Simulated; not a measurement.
# Structure of LiLuF₄

LiLuF₄ (space group C2/c, No. 15), with a = 7.235 Å, b = 10.476 Å, c = 5.118 Å and β = 134.9°. The picture shows the structure after relaxing cell and atoms with PBEsol.

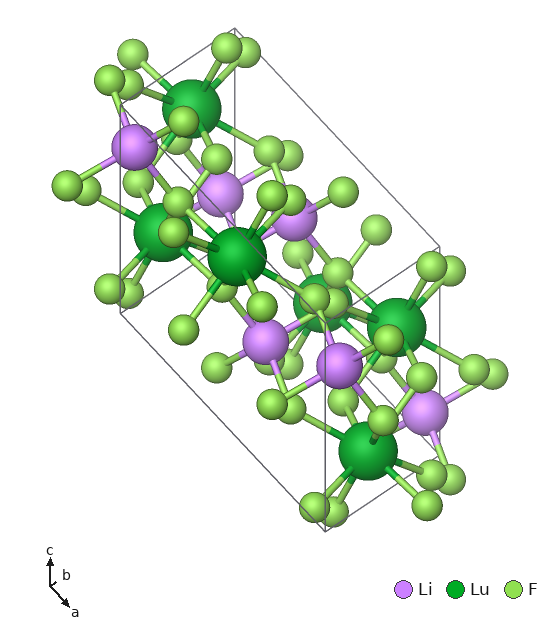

Thin lines mark the conventional cell. Atoms beyond the cell are drawn where they complete the neighbours of those inside.

Each Li has four F neighbours, 1.89 Å away. Each Lu has eight F neighbours, 2.20–2.26 Å away. Each F is bound to one Li and two Lu. Taken together, the bonds run through the whole crystal in three dimensions.

With 4 formula units in a cell of 274.7 Å³ the density is 6.24 g/cm³. The run says nothing on whether this crystal structure is the stable one.

The run (cell relaxation, PBEsol, LiLuF4, 12 atoms, k-mesh 6×6×8, cutoff 420 eV) took 43 s on 4 threads of AMD EPYC 9R45 (Zen 5), shared host.
